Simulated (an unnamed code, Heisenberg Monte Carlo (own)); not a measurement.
# MnGa2S4: the spin model worked by hand

Given the computed couplings of MnGa2S4, work out by hand what they imply, and check the program's own numbers.

Calculated with the unnamed code; PBEsol with U = 4 eV on Mn d; plane-wave spin-polarised DFT, collinear, default PAW files, exchange couplings from one run's states.

In doubt: couplings from runs with rigid moments are approximate, which bears on exchange couplings and what follows from them.

### 1. The structure

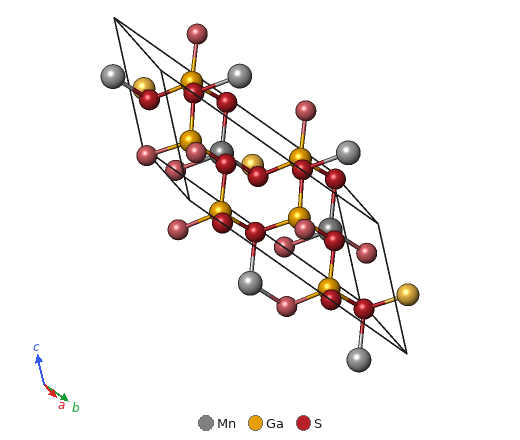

The starting structure, seen slightly off an axis (manganese grey, gallium orange, sulfur red). Some periodic images of atoms are drawn too.

### 2. The couplings

input.yaml reads:

```yaml
crystal:
  lattice:
    - [-2.7263527453, 2.7263527453, 5.143627892]
    - [5.4527054906, -5.4527054906, 10.287255784]
    - [2.7263527453, 2.7263527453, -5.143627892]
  atoms:
    - { symbol: Mn, position: [0.25, 0.375, 0.5], spin: 4.3 }
    - { symbol: Mn, position: [0.25, 0.875, 0.5], spin: -4.3 }
    - { symbol: Ga, position: [0.75, 0.125, 0.5] }
    - { symbol: Ga, position: [0.75, 0.625, 0.5] }
    - { symbol: Ga, position: [0.5, 0.25, 0.0] }
    - { symbol: Ga, position: [0.5, 0.75, 0.0] }
    - { symbol: S, position: [0.37923259, 0.439590635, 0.02051129] }
    - { symbol: S, position: [0.37923259, 0.939590635, 0.02051129] }
    - { symbol: S, position: [0.12081873, 0.07066501, 0.50005132] }
    - { symbol: S, position: [0.12081873, 0.57066501, 0.50005132] }
    - { symbol: S, position: [0.6412787, 0.310383705, 0.49994868] }
    - { symbol: S, position: [0.6412787, 0.810383705, 0.49994868] }
    - { symbol: S, position: [0.85866998, 0.17936065, 0.97948871] }
    - { symbol: S, position: [0.85866998, 0.67936065, 0.97948871] }
magnetization:
  spin_polarized: true
kpoints:
  mp_grid: { grid: [8, 4, 8] }
  band_path:
    path:
      - [0.0, 0.0, 0.0]
      - [0.0, 0.5, 0.0]
      - [0.5, 0.5, -0.5]
      - [0.0, 0.0, 0.0]
      - [-0.5, 0.0, 0.0]
      - [0.0, 1.0, -0.5]
      - [0.0, 0.0, 0.0]
    npoints: 11
hamiltonian:
  xc: pbesol
  hubbard:
    sites: [{ species: Mn, l: d, u_eff: 4.0, starting_ns: occupation_matrices }]
    projectors: ortho-atomic
scf:
  occupations: { method: fermi_dirac, width: 0.05 }
  lower_state_search: "off"
output:
  write_bands: true
  eigenstates:
    nscf_kmesh: { grid: [8, 4, 8] }
    top_band: c130
    exchange_couplings: { magnetic: [{ species: Mn }], moments: rigid }
checkpoint:
  read: ground.run
```

Command:

```bash
dft run input.yaml --threads 4 --pin off --max-ram 8192MiB --backend cpu --events-out ev --progress --plain --runs-dir out
```

Numbers of over 12 decimals in the logs are rounded to 6 here.

Log:

```text
[...]
k-point 0 ↑: bands = [... 61 lower, 4.6947, 5.0639, 5.1191, 5.2364, 7.6480, 8.1527, 8.5068, 8.7125, ... 15 higher]
  k-point 1 ↑: bands = [... 61 lower, 4.6379, 4.7319, 5.0732, 5.1625, 8.0266, 8.3140, 8.5202, 8.6337, ... 15 higher]
  k-point 2 ↑: bands = [... 61 lower, 4.4701, 4.8059, 4.9000, 5.1020, 8.2444, 8.3751, 8.5061, 8.6250, ... 15 higher]
  k-point 131 ↓: bands = [... 61 lower, 4.4333, 4.5381, 4.6961, 5.1233, 8.1116, 8.2131, 8.4183, 8.5924, ... 15 higher]
Occupation matrices written to <dir>
[key lines of the parts left out:]
SCF converged after 12 iterations
Magnetization: 0.0000 μB (65.0000 up, 65.0000 down)
Free energy (F): -29796.624331 eV
Fermi energy:    6.515446 eV
```

The job ended after 28 min (4 threads of Arm Neoverse V1, shared host; peak memory 5.3 GiB).

This run about the antiferromagnetic state, at rigid moments, gave the couplings below. The convention is E = −Σ J_ij e_i·e_j over ordered pairs of unit vectors, so every pair counts twice and J > 0 favours parallel moments. The Mn atoms that carry the moments see the same couplings, so one of them stands for all; s is +1 for neighbours whose moment is parallel in this state and −1 for opposed ones.

```csv
distance (Å),neighbours z,s,J (meV)
5.45,2,+1,-0.199
5.45,2,-1,-0.198
6.43,4,+1,-0.152
6.43,4,-1,-0.154
7.71,4,-1,-0.301
10.04,4,+1,-0.0168
10.04,4,+1,-0.0368
10.04,4,-1,-0.0367
10.04,4,-1,-0.0168
```

Shells beyond 10.04 Å are left out: from this cut on the running sum stays, over the next shells, within 2.5 % of the sum out to 10.9 Å, so closeness to the program's value is partly built in; the exercise shows the formula.

### 3. The molecular field

Replace the neighbours of one spin by their thermal mean, ⟨e_j⟩ = s_j m ẑ. Since each pair enters the energy twice, the spin feels E = −h e_z with h = 2 J₀ m and J₀ = Σ z s J. A classical unit vector in this field has m = L(h/k_BT), and the Langevin function starts as L(x) ≈ x/3. A solution with m ≠ 0 first appears where 2 J₀/(3 k_BT) = 1.

| distance (Å) | z × s × J | term (meV) | running J₀ (meV) | 2 J₀/3k_B (K) |
| --- | --- | --- | --- | --- |
| 5.45 | 2 × (+1) × (-0.199) | -0.398 | -0.398 | -3.08 |
| 5.45 | 2 × (-1) × (-0.198) | 0.396 | -0.00200 | -0.0155 |
| 6.43 | 4 × (+1) × (-0.152) | -0.608 | -0.61 | -4.72 |
| 6.43 | 4 × (-1) × (-0.154) | 0.616 | 0.00600 | 0.0464 |
| 7.71 | 4 × (-1) × (-0.301) | 1.20 | 1.21 | 9.36 |
| 10.04 | 4 × (+1) × (-0.0168) | -0.0672 | 1.14 | 8.84 |
| 10.04 | 4 × (+1) × (-0.0368) | -0.147 | 0.996 | 7.70 |
| 10.04 | 4 × (-1) × (-0.0367) | 0.147 | 1.14 | 8.84 |
| 10.04 | 4 × (-1) × (-0.0168) | 0.0672 | 1.21 | 9.36 |

With k_B = 0.08617 meV/K: T = 2 × 1.210 / (3 × 0.08617) = 9.36 K. The program, summing all shells, gives 9.45 K.

### 4. Energies of other orders

The energy of a collinear order is −Σ z s J a spin, with the signs s of that order. Summed by program over every pair out to 10.9 Å, against the free energies of self-consistent runs at a smearing of 0.05 eV (meV a magnetic atom, above «antiferro q=(0,1/2,0) +−»; q in fractions of the reciprocal vectors of the smallest cell):

| typed order | from the couplings | self-consistent | largest moment (μB) |
| --- | --- | --- | --- |
| antiferro q=(0,0,1/2) +− | 1.62 | 1.34 | 4.28 |
| antiferro q=(1/2,1/2,1/2) +− | 1.56 | 1.56 | 4.28 |
| ferro + | 4.87 | 3.83 | 4.28 |

### 5. Outcome

```json
{
  "J₀ from the table": "1.21 meV",
  "mean-field temperature by hand": "9.36 K",
  "mean-field temperature of the program": "9.45 K"
}
```

In words: The table gives J₀ = 1.21 meV and a mean-field temperature of 9.36 K, 0.96 % from the program's value. Summed by distance, the neighbours at 7.71 Å support the order most, with 1.20 meV. The negative terms, 4 of 9, work against the order and lower J₀ by 1.22 meV together. The couplings miss the energies of the other orders by up to 27 %; leaving out the last 1 Å of pairs moves the sums by up to 0.429 meV. Monte Carlo (own code) at these settings puts a heat-capacity peak at 4.50 K, with an order of 0.04 along this pattern at the lowest temperature, so the peak need not be this order's. Mean field leaves out fluctuations and overshoots; the program gave no Tyablikov temperature for this state.

What this leaves open: This exercise is set only for crystals whose listed pairs give the program's mean-field value within 4 %, so that agreement is no test of the method. Temperatures are for classical spins of fixed length. Couplings at rigid moments can miss size and sign. The cell is a computed entry of a database, at its computed volume; whether it is the phase that this substance takes at low temperature was not checked, so the results belong to this structure alone. The program's own search for lower states was off in the run that this rests on.

[Logs and program files are shortened in this print: banners, set-up blocks, solver, clock and traceback lines can be left out without a mark of their own.]

[Logs are printed without paths, hosts, clocks, repeated set-up lines and the standing remarks that a program may print on its own settings, such as how far it seeks lower states.]

[Hosts, paths, dates, database ids (printed as entryN), source tags and the programs' standing remarks are cut or masked in the printed files.]

[Where a cell is said to come from a database of computed structures, the database is the Materials Project.]
